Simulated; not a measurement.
# Atoms in Ba₂V₃O₉

Ba₂V₃O₉ in the monoclinic space group P2₁, with a = 8.395 Å, b = 5.784 Å, c = 9.308 Å and β = 114.9°. Cell and atoms were relaxed with PBEsol.

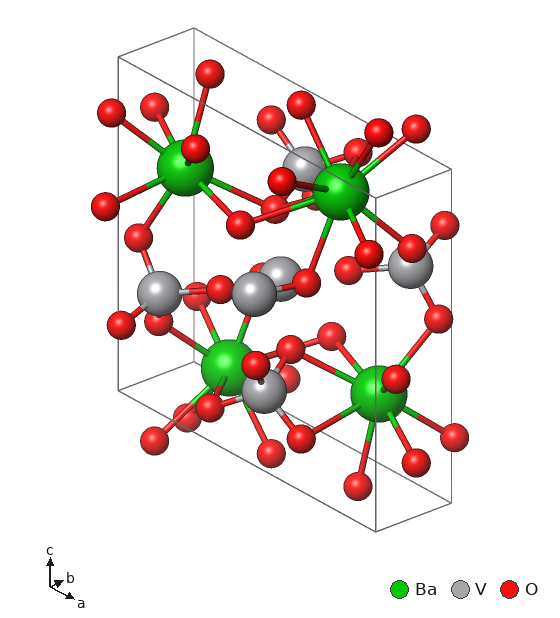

Thin lines mark the conventional cell. Atoms beyond the cell are drawn where they complete the neighbours of those inside.

Of the 4 Ba atoms in the cell, 2 have ten O neighbours, 2.61–3.11 Å away. The other 2 have eight O neighbours, 2.67–3.04 Å away. Of the 6 V atoms in the cell, 2 have one O neighbour, 1.68 Å away. The other 4 have four O neighbours, 1.67–1.83 Å away, at the corners of a tetrahedron. The bonds link all atoms into one three-dimensional net.

The conventional cell holds 2 formula units in 410.1 Å³, which makes a density of 4.63 g/cm³. The run says nothing on whether this crystal structure is the stable one.

The run (cell relaxation, PBEsol, spin-polarised, Ba2V3O9, 28 atoms, k-mesh 4×5×3, cutoff 420 eV) took 13 min on 8 threads of Intel Xeon Platinum 8488C (Sapphire Rapids), shared host.
